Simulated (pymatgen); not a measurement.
# Reading strain from powder lines: LiClO₄

LiClO₄, orthorhombic, space group Pnma (No. 62), a = 8.657 Å, b = 6.913 Å and c = 4.832 Å. Kinematic patterns for Cu Kα₁ radiation (1.5406 Å), computed for this cell and for copies with all axes scaled by −1.0 % and +1.0 %.

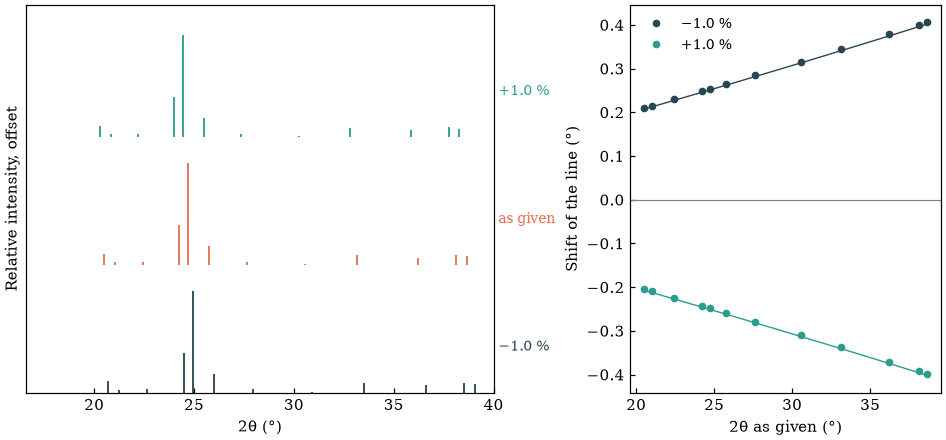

When every axis shrinks by 1.0 %, (200) at 20.50° moves by 0.21° and (102) at 38.66° by 0.41°. Differentiating Bragg's law gives Δ(2θ) = −2 tan θ · Δd/d (the curves on the right), so the same strain shifts lines at high angles most. That's why lattice constants are best taken from them.

What the underlying runs cost (pymatgen, X-ray powder pattern, LiClO4): 3 runs, 2.4 s each, on 1 thread of Arm Neoverse N1, shared host.
